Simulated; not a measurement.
# GaAs: a test of stability by relaxation

Aim: for GaAs, relax the cell and break the symmetry and see whether a relaxation comes back.

Computed with an electronic-structure code (DFT r2SCAN, scalar-relativistic, plane waves, PAW, unless a step's input says otherwise).

### Step 1. The starting structure

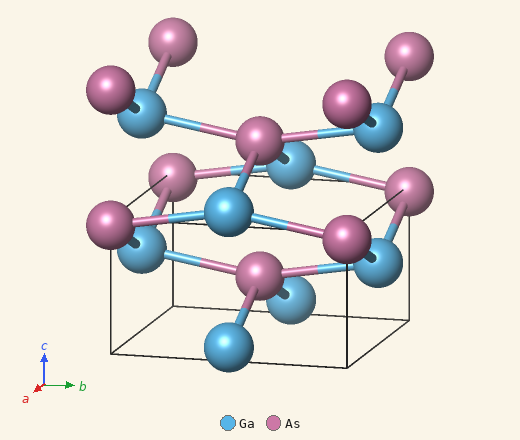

The starting structure, seen slightly off an axis (gallium blue, arsenic pink). 1×1×2 cells are drawn. Atoms on the faces are drawn again on the opposite ones. The cell drawn here is the conventional one.

As a file:

```cif
data_structure
_symmetry_space_group_name_H-M 'Imm2'
_symmetry_Int_Tables_number 44
_cell_length_a 4.9561
_cell_length_b 5.2634
_cell_length_c 2.9697
_cell_angle_alpha 90.000
_cell_angle_beta 90.000
_cell_angle_gamma 90.000
_cell_volume 77.47
loop_
_atom_site_label
_atom_site_type_symbol
_atom_site_symmetry_multiplicity
_atom_site_Wyckoff_symbol
_atom_site_fract_x
_atom_site_fract_y
_atom_site_fract_z
_atom_site_occupancy
Ga1 Ga 2 b 0.00000 0.50000 0.10206 1
As1 As 2 a 0.00000 0.00000 0.95242 1
```

Source of the structure: the Materials Project (structure only).

### Step 2. Probe: one point at the start

Input file input.yaml:

```yaml
crystal:
  lattice:
    - [-2.47805, 2.631704, 1.484833]
    - [2.47805, -2.631704, 1.484833]
    - [2.47805, 2.631704, -1.484833]
  atoms:
    - { symbol: Ga, position: [0.602063, 0.102063, 0.5] }
    - { symbol: As, position: [0.952416, 0.952416, 0.0] }
basis:
  ecutwfc: 500
kpoints:
  mp_grid: { grid: [8, 8, 8] }
hamiltonian:
  xc: r2scan
scf:
  occupations: { method: gaussian, width: 0.1 }
output:
  forces: true
  stress: true
  eigenvalues: true
```

The run is started by

```
dft run input.yaml --threads 1 --pin off --max-ram 2560MiB --backend cpu --events-out ev --progress --plain --runs-dir out
```

Log, shortened:

```text
Warning: RAYON_NUM_THREADS=1 ignored (pool sized by the plan → 1); use --threads N
[...]
Pseudopotentials: kind: paw
Pseudopotential: Ga, paw, valence charge 13, recommended cutoff 500 eV (meta_gga), Ga.paw
Pseudopotential: As, paw, valence charge 15, recommended cutoff 500 eV (meta_gga), As.paw
Functional definition: r2SCAN
[...]
Crystal: 2 atoms, lattice volume = 38.733 Å³
Basis set: ecut = 500 eV, 969 PW (Γ), exchange–correlation on 120×120×120 points (64 copies of the dense FFT grid, shifted against one another)
Bands: 18, of which v1, the nominal top of the filled ones, is band 14 counted from 1 (13 counted from 0)
Symmetry: 4 space group operations
Space group: Imm2 (ITA 44), of the structure as read, at distance tolerance 3.4e-5 Å
k-points: 95 of 512 (time reversal used)
[...]
SCF iter   1: F=—  HF=-8654.784163 eV  |F-HF|=—  |Δ(HF+E_count)|=         —  Δρ=7.61e-3  dr2=1.11e-2  dr2_τ=1.34e-3  ethr=1.77e-3  ⟨swp⟩=5.0  Hψ=7378  notcnv=0
[...]
SCF iter   7: F=-8654.803774 eV  HF=-8654.803774 eV  |F-HF|=4.55e-9  |Δ(HF+E_count)|=   1.17e-6  Δρ=1.30e-5  dr2=9.19e-8  dr2_τ=7.64e-10  ethr=3.57e-10  ⟨swp⟩=4.1  Hψ=7347  notcnv=0
[...]
SCF converged after 7 iterations
Free energy (F): -8654.803774 eV
[...]
E sigma→0 (E₀):  -8654.802511 eV
Entropy (-TS):   -0.002526 eV (-1.263 meV/atom)
Fermi energy:    10.521315 eV
[...]
--- Forces (eV/Å), atoms counted from 1 ---
  atom   1  Ga     0.00000000     0.00000000     0.03705531
  atom   2  As     0.00000000    -0.00000000    -0.03701754
[...]
--- Stress (GPa, compression-positive) ---
       -2.177243       0.000000      -0.000000
        0.000000      -3.451064      -0.000000
       -0.000000      -0.000000      -2.353868
  P = ⅓ Tr σ = -2.6607 GPa (-26.607 kbar)
--- Band table (eV; the first three rows and the last of 95) ---
  k-point 0: bands = ["-26.0565", "-26.0194", "-26.0071", "-25.9781", "-25.9723", "-5.1569", "-4.9963", "-4.9938", "-4.9614", "-4.9409", "-3.5479", "7.5191", "7.9814", "8.3653", "14.9307", "14.9887", "18.5454", "19.5605"]
[...]
```

It took 4.4 s on 1 thread of AMD EPYC 9R45 (Zen 5), shared host; peak memory 0.56 GiB.

Read-out: pressure -2.7 GPa, largest force 0.04 eV/Å, gap on this mesh none (metal). The gap decides the next run's mesh: 16×16×16 points.

### Step 3. Relaxing cell and atoms

input.yaml: that of step 2 with these lines changed.

```diff
@@ -11,3 +11,3 @@
 kpoints:
-  mp_grid: { grid: [8, 8, 8] }
+  mp_grid: { grid: [16, 16, 16] }
 hamiltonian:
@@ -20 +20,6 @@
   eigenvalues: true
+relax:
+  adjacent_minimum: "off"
+  f_tol: 0.005
+  max_steps: 80
+  cell: { stress_tol: 0.05 }
```

The run is started by

```
dft run input.yaml --threads 1 --pin off --max-ram 2560MiB --backend cpu --events-out ev --progress --plain --runs-dir out
```

Log:

```text
Warning: RAYON_NUM_THREADS=1 ignored (pool sized by the plan → 1); use --threads N
Engine: dft, x86_64-unknown-linux-gnu
[... 4 set-up lines as earlier in the session ...]
  parameter k0 = 0.174
  parameter k1 = 0.065
  parameter a1 = 4.9479
  exchange = r2scan_x(k0 = k0, k1 = k1, a1 = a1)
  correlation = r2scan_c
Crystal: 2 atoms, lattice volume = 38.733 Å³
Basis set: ecut = 500 eV, 969 PW (Γ), exchange–correlation on 120×120×120 points (64 copies of the dense FFT grid, shifted against one another)
Bands: 18, of which v1, the nominal top of the filled ones, is band 14 counted from 1 (13 counted from 0)
[... 2 set-up lines as earlier in the session ...]
k-points: 621 of 4096 (time reversal used)
Non-local potential: Ga, projectors of the file, l = 0: 2, l = 1: 2, l = 2: 3, l = 3: 1
Non-local potential: As, projectors of the file, l = 0: 2, l = 1: 2, l = 2: 3, l = 3: 1
PAW form: soft (Blöchl's): semilocal exchange-correlation on the pseudo side does not see the compensation charge
PAW frozen core: Ga, regenerated for the run's functional (the file was generated under x = pbe(κ = 0.804, μ = 0.2195149727645171), c = pbe(β = 0.06672455060314922))
PAW frozen core: As, regenerated for the run's functional (the file was generated under x = pbe(κ = 0.804, μ = 0.2195149727645171), c = pbe(β = 0.06672455060314922))
PAW one-centre angular grid: Ga, 590 points (default); XC on 160 Gauss nodes
PAW one-centre angular grid: As, 590 points (default); XC on 160 Gauss nodes
Initial density: superposition of atomic densities (neutral atoms: chi_scale 0, normalization atom), corrected by the library's trained network
Initial wavefunctions: pseudopotential atomic-orbital guess
Functional: x = r2scan, c = r2scan; τ floored in thin density (d = 2e-4 eV/Å³)
SCF iter   1: F=—  HF=-8654.749585 eV  |F-HF|=—  |Δ(HF+E_count)|=         —  Δρ=7.55e-3  dr2=1.06e-2  dr2_τ=1.34e-3  ethr=1.77e-3  ⟨swp⟩=5.0  Hψ=47675  notcnv=0
preconditioner: auto → Kerker (q_TF=auto, 2.585 Å⁻¹)  [metal: Δε(μ)=0.009 eV  Ē_g=15.976 eV  σ=0.100 eV  W_gap=0.05  n_scr=16 (ndim 8)  ℏωp=25.3 eV  f_vac=0.000  D(μ)=0.69/eV (n_scr^D=4)]
SCF iter   2: F=—  HF=-8654.769014 eV  |F-HF|=—  |Δ(HF+E_count)|=   1.94e-2  Δρ=2.83e-3  dr2=3.17e-3  dr2_τ=3.54e-5  ethr=3.78e-5  ⟨swp⟩=2.0  Hψ=27231  notcnv=0  defer=93
SCF iter   3: F=—  HF=-8654.769165 eV  |F-HF|=—  |Δ(HF+E_count)|=   1.51e-4  Δρ=2.01e-3  dr2=1.49e-3  dr2_τ=7.64e-6  ethr=1.13e-5  ⟨swp⟩=2.0  Hψ=16633  notcnv=0  defer=93
SCF iter   4: F=—  HF=-8654.769240 eV  |F-HF|=—  |Δ(HF+E_count)|=   7.47e-5  Δρ=5.00e-4  dr2=9.30e-5  dr2_τ=1.16e-6  ethr=5.33e-6  ⟨swp⟩=2.9  Hψ=19404  notcnv=0  defer=93
SCF iter   5: F=—  HF=-8654.769234 eV  |F-HF|=—  |Δ(HF+E_count)|=   6.17e-6  Δρ=2.50e-4  dr2=1.43e-5  dr2_τ=2.09e-7  ethr=3.32e-7  ⟨swp⟩=2.0  Hψ=19798  notcnv=0  defer=93
SCF iter   6: F=—  HF=-8654.769243 eV  |F-HF|=—  |Δ(HF+E_count)|=   9.16e-6  Δρ=6.94e-5  dr2=2.51e-6  dr2_τ=2.06e-8  ethr=5.11e-8  ⟨swp⟩=3.0  Hψ=19894  notcnv=0  defer=93
SCF iter   7: F=-8654.769244 eV  HF=-8654.769244 eV  |F-HF|=2.97e-8  |Δ(HF+E_count)|=   1.25e-6  Δρ=1.22e-5  dr2=9.56e-8  dr2_τ=6.99e-10  ethr=3.57e-10  ⟨swp⟩=3.9  Hψ=47068  notcnv=0
SCF 1 converged in 7 iterations: F = -8654.769244 eV  dr2 = 9.56e-8
relax step   1: F+E_penalty+E_count = -8654.76924439 eV  Δ(F+E_penalty+E_count) = +0.000e0 eV  max|allowed force component| = 4.410e-2 eV/Å  Δτ_max = 0.0000 Å  P = -2.503 GPa  Ω = 38.733 Å³  (7 SCF iters, dr2 threshold 1.00e-7 eV, accepted)
Crystal: 2 atoms, lattice volume = 36.915 Å³
Basis set: ecut = 500 eV, 933 PW (Γ), exchange–correlation on 120×120×120 points (64 copies of the dense FFT grid, shifted against one another)
Initial density: handed on by an earlier stage of this run
Initial wavefunctions: those handed on with the density
iter 1 solved again at ethr=7.25e-6 eV; its pass at ethr=3.10e-3 eV (dr2=2.03e-3 eV) is discarded
SCF iter   1: F=—  HF=-8654.759196 eV  |F-HF|=—  |Δ(HF+E_count)|=         —  Δρ=1.80e-3  dr2=2.03e-3  dr2_τ=4.27e-3  ethr=7.25e-6  ⟨swp⟩=1.0  Hψ=61058  notcnv=0
preconditioner: auto → Kerker (q_TF=auto, 2.605 Å⁻¹)  [metal: Δε(μ)=0.004 eV  Ē_g=16.148 eV  σ=0.100 eV  W_gap=0.02  n_scr=16 (ndim 8)  ℏωp=25.9 eV  f_vac=0.000  D(μ)=0.73/eV (n_scr^D=4)]
SCF iter   2: F=—  HF=-8654.780042 eV  |F-HF|=—  |Δ(HF+E_count)|=   2.08e-2  Δρ=1.20e-3  dr2=3.51e-4  dr2_τ=9.01e-6  ethr=7.25e-6  ⟨swp⟩=2.0  Hψ=19198  notcnv=0
SCF iter   3: F=—  HF=-8654.780129 eV  |F-HF|=—  |Δ(HF+E_count)|=   8.65e-5  Δρ=8.20e-4  dr2=1.70e-4  dr2_τ=1.53e-6  ethr=1.25e-6  ⟨swp⟩=2.2  Hψ=16913  notcnv=0
SCF iter   4: F=—  HF=-8654.780222 eV  |F-HF|=—  |Δ(HF+E_count)|=   9.39e-5  Δρ=2.61e-4  dr2=1.80e-5  dr2_τ=4.10e-7  ethr=6.08e-7  ⟨swp⟩=2.0  Hψ=16684  notcnv=0
SCF iter   5: F=—  HF=-8654.780220 eV  |F-HF|=—  |Δ(HF+E_count)|=   2.87e-6  Δρ=1.04e-4  dr2=3.47e-6  dr2_τ=1.94e-8  ethr=6.41e-8  ⟨swp⟩=2.0  Hψ=16783  notcnv=0
SCF iter   6: F=—  HF=-8654.780220 eV  |F-HF|=—  |Δ(HF+E_count)|=   6.69e-7  Δρ=3.80e-5  dr2=6.21e-7  dr2_τ=7.48e-9  ethr=1.24e-8  ⟨swp⟩=2.0  Hψ=19880  notcnv=0
SCF iter   7: F=-8654.780220 eV  HF=-8654.780220 eV  |F-HF|=6.10e-8  |Δ(HF+E_count)|=   3.68e-7  Δρ=1.89e-5  dr2=1.90e-7  dr2_τ=4.90e-10  ethr=7.14e-10  ⟨swp⟩=5.0  Hψ=50474  notcnv=0
SCF 2 converged in 7 iterations: F = -8654.780220 eV  dr2 = 1.90e-7
relax step   2: F+E_penalty+E_count = -8654.78021978 eV  Δ(F+E_penalty+E_count) = -1.098e-2 eV  max|allowed force component| = 3.474e-2 eV/Å  Δτ_max = 0.0068 Å  P = +0.891 GPa  Ω = 36.915 Å³  energy of the carried Pulay correction = +4.919e-4 eV  (7 SCF iters, dr2 threshold 2.00e-7 eV, accepted)
Crystal: 2 atoms, lattice volume = 37.376 Å³
Basis set: ecut = 500 eV, 945 PW (Γ), exchange–correlation on 120×120×120 points (64 copies of the dense FFT grid, shifted against one another)
iter 1 solved again at ethr=2.48e-6 eV; its pass at ethr=3.10e-3 eV (dr2=6.93e-4 eV) is discarded
SCF iter   1: F=—  HF=-8654.778869 eV  |F-HF|=—  |Δ(HF+E_count)|=         —  Δρ=1.59e-3  dr2=6.94e-4  dr2_τ=1.50e-3  ethr=2.48e-6  ⟨swp⟩=2.0  Hψ=61668  notcnv=0
preconditioner: auto → Kerker (q_TF=auto, 2.600 Å⁻¹)  [metal: Δε(μ)=0.009 eV  Ē_g=16.058 eV  σ=0.100 eV  W_gap=0.05  n_scr=16 (ndim 8)  ℏωp=25.8 eV  f_vac=0.000  D(μ)=0.72/eV (n_scr^D=4)]
SCF iter   2: F=—  HF=-8654.782808 eV  |F-HF|=—  |Δ(HF+E_count)|=   3.94e-3  Δρ=9.13e-4  dr2=1.04e-4  dr2_τ=1.65e-6  ethr=2.48e-6  ⟨swp⟩=2.0  Hψ=16716  notcnv=0
SCF iter   3: F=—  HF=-8654.782828 eV  |F-HF|=—  |Δ(HF+E_count)|=   1.95e-5  Δρ=4.78e-4  dr2=3.86e-5  dr2_τ=2.80e-7  ethr=3.72e-7  ⟨swp⟩=2.0  Hψ=16779  notcnv=0
SCF iter   4: F=—  HF=-8654.782848 eV  |F-HF|=—  |Δ(HF+E_count)|=   2.02e-5  Δρ=1.10e-4  dr2=4.52e-6  dr2_τ=4.55e-8  ethr=1.38e-7  ⟨swp⟩=2.0  Hψ=16776  notcnv=0
SCF iter   5: F=—  HF=-8654.782847 eV  |F-HF|=—  |Δ(HF+E_count)|=   1.16e-6  Δρ=5.74e-5  dr2=1.28e-6  dr2_τ=1.17e-8  ethr=1.61e-8  ⟨swp⟩=2.2  Hψ=19521  notcnv=0
SCF iter   6: F=-8654.782847 eV  HF=-8654.782847 eV  |F-HF|=9.01e-9  |Δ(HF+E_count)|=   3.35e-7  Δρ=1.44e-5  dr2=8.13e-8  dr2_τ=2.04e-9  ethr=7.14e-10  ⟨swp⟩=3.0  Hψ=45164  notcnv=0
SCF 3 converged in 6 iterations: F = -8654.782847 eV  dr2 = 8.13e-8
relax step   3: F+E_penalty+E_count = -8654.78284717 eV  Δ(F+E_penalty+E_count) = -2.627e-3 eV  max|allowed force component| = 3.778e-2 eV/Å  Δτ_max = 0.0138 Å  P = -0.017 GPa  Ω = 37.376 Å³  energy of the carried Pulay correction = +3.650e-4 eV  (6 SCF iters, dr2 threshold 2.00e-7 eV, accepted)
[... 12 lines left out ...]
relax step   4: F+E_penalty+E_count = -8654.78594825 eV  Δ(F+E_penalty+E_count) = -3.101e-3 eV  max|allowed force component| = 3.109e-2 eV/Å  Δτ_max = 0.0395 Å  P = +0.042 GPa  Ω = 37.379 Å³  energy of the carried Pulay correction = +3.641e-4 eV  (8 SCF iters, dr2 threshold 1.44e-7 eV, accepted)
[... 15 lines left out ...]
relax step   5: F+E_penalty+E_count = -8654.78407157 eV  Δ(F+E_penalty+E_count) = +1.877e-3 eV  max|allowed force component| = 4.284e-2 eV/Å  Δτ_max = 0.2000 Å  P = +0.005 GPa  Ω = 37.351 Å³  energy of the carried Pulay correction = +3.717e-4 eV  (10 SCF iters, dr2 threshold 2.00e-7 eV, rejected (line search))
[... 17 lines left out ...]
relax step   6: F+E_penalty+E_count = -8654.79135787 eV  Δ(F+E_penalty+E_count) = -5.410e-3 eV  max|allowed force component| = 6.401e-3 eV/Å  Δτ_max = 0.0739 Å  P = +0.033 GPa  Ω = 37.348 Å³  energy of the carried Pulay correction = +3.725e-4 eV  (12 SCF iters, accepted)
[... 12 lines left out ...]
relax step   7: F+E_penalty+E_count = -8654.79152748 eV  Δ(F+E_penalty+E_count) = -1.696e-4 eV  max|allowed force component| = 1.326e-3 eV/Å  Δτ_max = 0.0139 Å  P = -0.007 GPa  Ω = 37.362 Å³  energy of the carried Pulay correction = +3.687e-4 eV  (7 SCF iters, dr2 threshold 6.65e-8 eV, accepted)
Initial wavefunctions: pseudopotential atomic-orbital guess (no wavefunctions were taken with the density)
iter 1 solved again at ethr=4.36e-8 eV; its pass at ethr=3.10e-3 eV (dr2=1.22e-5 eV) is discarded
SCF iter   1: F=—  HF=-8654.791236 eV  |F-HF|=—  |Δ(HF+E_count)|=         —  Δρ=1.07e-4  dr2=3.53e-7  dr2_τ=5.45e-7  ethr=4.36e-8  ⟨swp⟩=3.0  Hψ=74625  notcnv=0
preconditioner: auto → Kerker (q_TF=auto, 2.600 Å⁻¹)  [metal: Δε(μ)=0.006 eV  Ē_g=16.047 eV  σ=0.100 eV  W_gap=0.04  n_scr=16 (ndim 8)  ℏωp=25.8 eV  f_vac=0.000  D(μ)=0.69/eV (n_scr^D=4)]
SCF iter   2: F=—  HF=-8654.791257 eV  |F-HF|=—  |Δ(HF+E_count)|=   2.06e-5  Δρ=5.88e-5  dr2=2.04e-7  dr2_τ=1.32e-7  ethr=1.26e-9  ⟨swp⟩=2.0  Hψ=16786  notcnv=0
SCF iter   3: F=—  HF=-8654.791265 eV  |F-HF|=—  |Δ(HF+E_count)|=   7.73e-6  Δρ=1.15e-5  dr2=1.19e-8  dr2_τ=4.87e-9  ethr=7.28e-10  ⟨swp⟩=2.0  Hψ=16783  notcnv=0
SCF iter   4: F=—  HF=-8654.791265 eV  |F-HF|=—  |Δ(HF+E_count)|=   2.38e-7  Δρ=3.53e-6  dr2=2.72e-9  dr2_τ=3.15e-10  ethr=4.27e-11  ⟨swp⟩=2.0  Hψ=16789  notcnv=0
SCF iter   5: F=—  HF=-8654.791265 eV  |F-HF|=—  |Δ(HF+E_count)|=   1.98e-8  Δρ=1.33e-6  dr2=4.53e-10  dr2_τ=1.07e-11  ethr=9.72e-12  ⟨swp⟩=2.0  Hψ=16754  notcnv=0
SCF iter   6: F=—  HF=-8654.791265 eV  |F-HF|=—  |Δ(HF+E_count)|=  4.24e-10  Δρ=5.50e-7  dr2=8.44e-11  dr2_τ=3.88e-12  ethr=1.62e-12  ⟨swp⟩=2.5  Hψ=19820  notcnv=0
SCF iter   7: F=-8654.791265 eV  HF=-8654.791265 eV  |F-HF|=7.28e-12  |Δ(HF+E_count)|=  2.29e-10  Δρ=1.61e-7  dr2=7.46e-12  dr2_τ=2.23e-13  ethr=1.00e-12  ⟨swp⟩=5.1  Hψ=48334  notcnv=0
SCF 8 converged in 7 iterations: F = -8654.791265 eV  dr2 = 7.46e-12
relax step   8: F+E_penalty+E_count = -8654.79126480 eV  Δ(F+E_penalty+E_count) = +2.627e-4 eV  max|allowed force component| = 1.420e-3 eV/Å  Δτ_max = 0.0000 Å  P = -0.013 GPa  Ω = 37.362 Å³  stress off target by 3.48e-2 GPa  SCF on the basis re-selected at this cell (its energy is not comparable with the rows above)  (7 SCF iters)
basis re-selected at this cell: Δ(F+E_penalty+E_count) = +2.627e-4 eV, ΔP = -0.006 GPa vs the last step (what re-selecting the basis moved, of the pressure what is left beyond the Pulay correction that the steps carried, after the strain that the cell walked since its last selection, with what the two solves' SCF thresholds leave and, on support functions, any second-order correction that the steps lacked; it is no measure of the basis error at this ecutwfc). This SCF's stress stands 3.48e-2 GPa from its target on what of the cell is left free (relax.cell.stress_tol is 5.00e-2 GPa) and its largest allowed force component is 1.42e-3 eV/Å (relax.f_tol is 5.00e-3 eV/Å): within both
SCF converged after 7 iterations
Free energy (F): -8654.791265 eV
Harris-Foulkes:  -8654.791265 eV  (|F-HF|=7.28e-12)
Internal energy: -8654.787796 eV  (E = F + TS)
E sigma→0 (E₀):  -8654.789530 eV
Entropy (-TS):   -0.003469 eV (-1.735 meV/atom)
Fermi energy:    11.106284 eV
--- Per-component energies (eV) ---
  E_band       = -257.572144
  E_kinetic    = 217.590969
  E_local      = -3290.797869  (includes V_loc(G=0)·N_el)
  E_nonlocal   = -244.603154
  E_hartree    = 1699.020778
  E_xc         = -136.715633
  E_vxc        = -144.179301  (∫ρ·V_xc dr)
  E_paw        = -3849.440442  (= ΣΔE_a)
  E_vpaw       = -201.247397  (= ΣTr[D̂ρ^β])
  E_aug_tail   = -0.000046  (compensation charges beyond the density's cutoff)
  E_vtau       = 7.622977  (kinetic-family band-sum trace: ∫τ·v_τ [+ j·A + Jᵃ·Aᵃ] dr)
  E_ewald      = -3047.731922
  E_core_change = -2.110478  (= ΣΔE_core)
  E_smearing   = -0.003469  (= −TS)
  E_closure    = 0.000000  (closes the sum)
  Σ components = -8654.791265   (vs F -8654.791265, Δ=0.00e0)
--- Forces (eV/Å), atoms counted from 1 ---
  atom   1  Ga    -0.00000000     0.00000000     0.00142028
  atom   2  As     0.00000000    -0.00000000    -0.00141969
  max |Σ_I F_I| component: 5.88e-7 eV/Å
--- Stress (GPa, compression-positive) ---
       -0.034825       0.000000       0.000000
        0.000000       0.001459      -0.000000
        0.000000      -0.000000      -0.006414
  P = ⅓ Tr σ = -0.0133 GPa (-0.133 kbar)
--- Band table (eV; the first three rows and the last of 621) ---
  k-point 0: bands = ["-25.5461", "-25.4931", "-25.4931", "-25.4617", "-25.4547", "-4.6525", "-4.4657", "-4.4633", "-4.3977", "-4.3976", "-3.2889", "7.9399", "8.5171", "8.5187", "15.2899", "16.1317", "19.7862", "19.7903"]
  k-point 1: bands = ["-25.5461", "-25.4931", "-25.4931", "-25.4617", "-25.4546", "-4.6508", "-4.4649", "-4.4648", "-4.3982", "-4.3970", "-3.2508", "7.1455", "8.5643", "9.2354", "15.4873", "16.0873", "19.2860", "19.5881"]
  k-point 2: bands = ["-25.5461", "-25.4931", "-25.4930", "-25.4618", "-25.4543", "-4.6463", "-4.4695", "-4.4620", "-4.3996", "-4.3951", "-3.1375", "6.1004", "8.7021", "10.0603", "15.9543", "16.0506", "18.3788", "19.0818"]
  k-point 620: bands = ["-25.5460", "-25.4922", "-25.4921", "-25.4640", "-25.4500", "-4.6971", "-4.6296", "-4.3984", "-4.3855", "-4.3853", "-0.2933", "4.6828", "5.0018", "5.0030", "14.8042", "17.7207", "22.9351", "22.9385"]
--- Relaxed structure (7 steps of the walk, 6 accepted, 1 SCFs on fresh bases) ---
  F+E_penalty+E_count = -8654.79126480 eV   max|allowed force component| = 1.420e-3 eV/Å   (the final SCF, on the basis selected at the relaxed cell)
  cell:  # Å, volume = 37.3623 Å³
    - [-2.5418893287758384, 2.5420930849817296, 1.4455246712928818]
    - [2.5418893287758384, -2.5420930849817296, 1.4455246712928818]
    - [2.5418893287758384, 2.5420930849817296, -1.4455246712928818]
  atoms:
    - { symbol: Ga, position: [0.6518794325164337, 0.15187943251643357, 0.5000000000000001] }
    - { symbol: As, position: [0.9025995674835665, 0.9025995674835665, -3.3315281195389635e-18] }
```

It took 4 min on 1 thread of AMD EPYC 9R45 (Zen 5), shared host; peak memory 1.1 GiB.

Relaxation path:

| step | energy from step 1 (eV/cell) | largest force component (eV/Å) | pressure (GPa) | volume (Å³) |
| --- | --- | --- | --- | --- |
| 1 | 0.0000 | 0.0441 | -2.50 | 38.73 |
| 2 | -0.0110 | 0.0347 | 0.89 | 36.91 |
| 3 | -0.0136 | 0.0378 | -0.02 | 37.38 |
| 4 | -0.0167 | 0.0311 | 0.04 | 37.38 |
| 5 | -0.0148 | 0.0428 | 0.00 | 37.35 |
| 6 | -0.0221 | 0.0064 | 0.03 | 37.35 |
| 7 | -0.0223 | 0.0013 | -0.01 | 37.36 |
| 8 | -0.0220 | 0.0014 | -0.01 | 37.36 |

Step 1 is the start. Step 8 repeats the geometry before it on a plane-wave basis chosen anew for that cell, so its energy need not be comparable with the rows above. Step 5 was tried and not accepted.

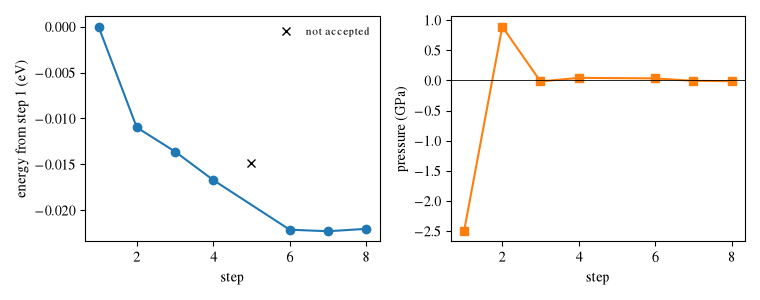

Energy and pressure along the relaxation.

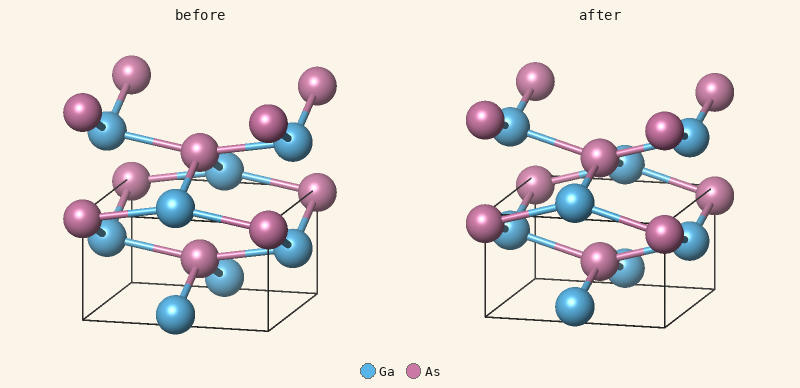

Before and after, at one scale.

Lengths and angles in the start's conventional setting:

|  | before | after | change |
| --- | --- | --- | --- |
| a (Å) | 4.956 | 5.084 | +2.6 % |
| b (Å) | 5.263 | 5.084 | -3.4 % |
| c (Å) | 2.970 | 2.891 | -2.6 % |
| volume (Å³/atom) | 19.37 | 18.68 | -3.5 % |
| shortest distance (Å) | 2.669 | 2.642 | -1.0 % |
| space group (0.01 Å) | Imm2 | I-4m2 | changed |

Forces and stress were held to the start's 4 operations: a distortion of lower symmetry was not tested.

(Continued in part 2 of 2.)
